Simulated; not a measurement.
# How the atoms of LiO₂ vibrate

LiO₂ (space group Fm3̄m, No. 225), a = 4.636 Å. Drawn are two of the zone-centre modes. The arrows give direction and relative size of each atom's displacement. Modes computed with PBE from the forces in 2 × 2 × 2 supercells with displaced atoms (a plane-wave cutoff of 420 eV and 16 × 16 × 16 k-points for the unit cell), at the computed lattice constants.

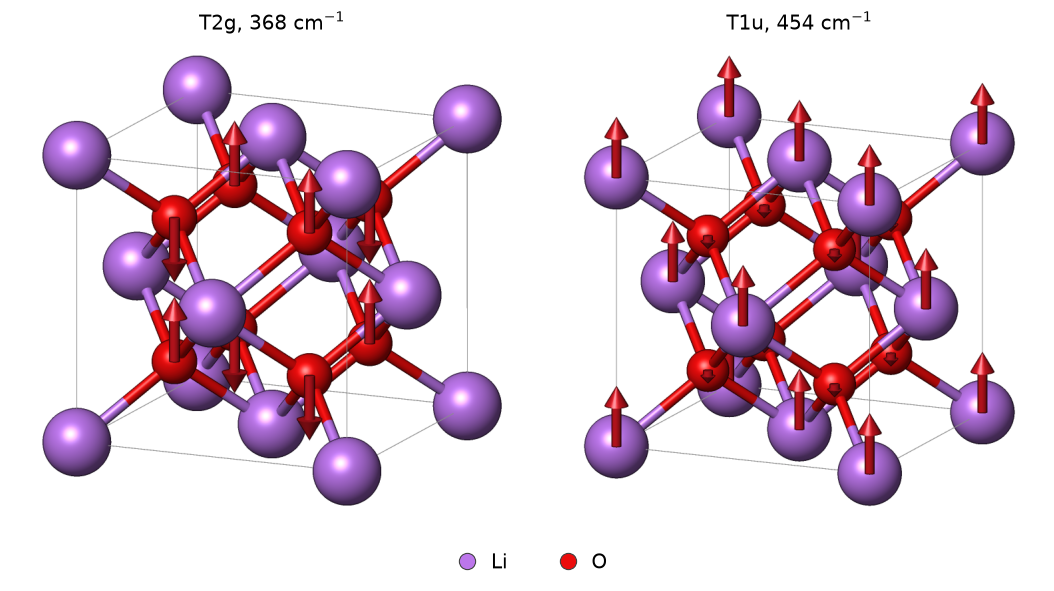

The T2g mode at 368 cm⁻¹ is threefold, so the motion can also point elsewhere; in it only O atoms move. The T1u mode at 454 cm⁻¹ is threefold, so the motion can also point elsewhere; in it Li has 82 % of the kinetic energy.

Away from the zone centre this structure has imaginary frequencies with PBE, so it isn't stable at this level.

Cost of the run (finite-displacement phonons, PBE, LiO2, 3 atoms in the unit cell, k-mesh 16×16×16, cutoff 420 eV, supercell 2×2×2): 2 min of wall time on 4 threads of Arm Neoverse N1, shared host.
